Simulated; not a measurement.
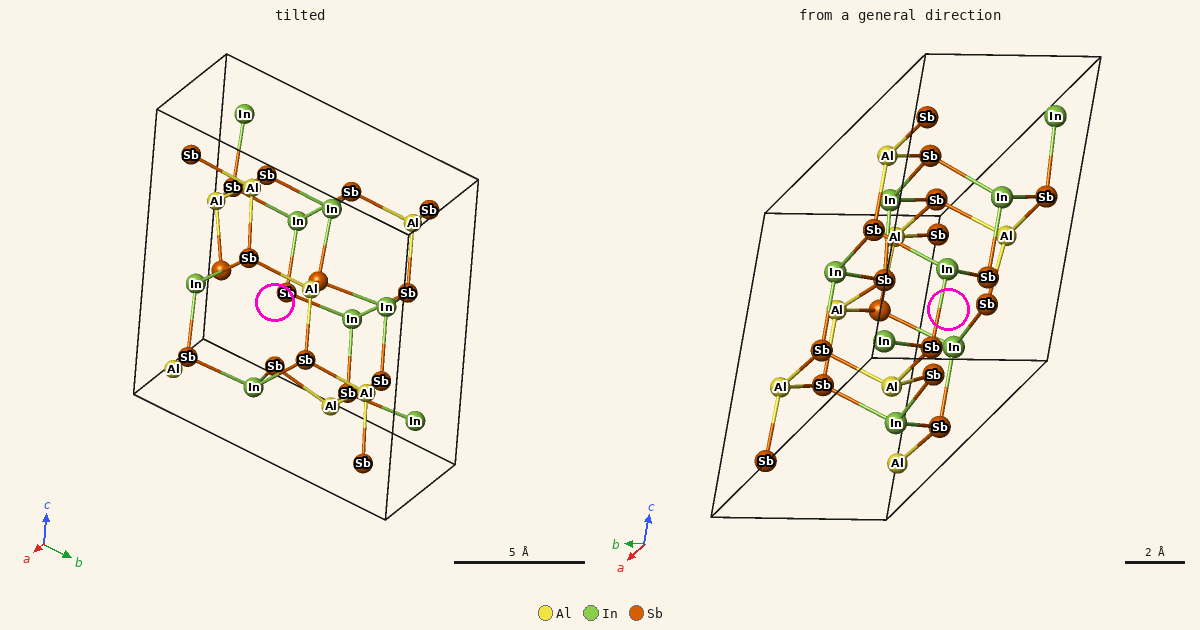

The crystal in a ball-and-stick representation, seen slightly off an axis and from a general direction. The wireframe shows the supercell. The host is AlInSb2, in a cell of 32 sites, and the cell carries a charge of -2. A ring marks the defect's site.

**Identify the point defect.**

An aluminium vacancy. Around the empty site lie four Sb at about 2.5 Å.

Electronic-structure method: unnamed code, DFT PBE, scalar-relativistic, plane waves, PAW. Parameters: a basis cut at 420 eV, a 2×2×2 k-point grid, Gaussian smearing of 0.02 eV, collinear spins.

**Does the defect carry a magnetic moment?**

Yes, 1.0 μB in the cell.

The atoms were relaxed in the host's cell with DFT PBE, scalar-relativistic, plane waves, PAW.

Time and hardware: the PBE relaxation behind this (31 atoms in its input) took 8 min on 4 threads of Intel Xeon Platinum 8259CL (Skylake/Cascade Lake), with a peak memory of 4.7 GiB. The machine was shared, and the program was a development build.
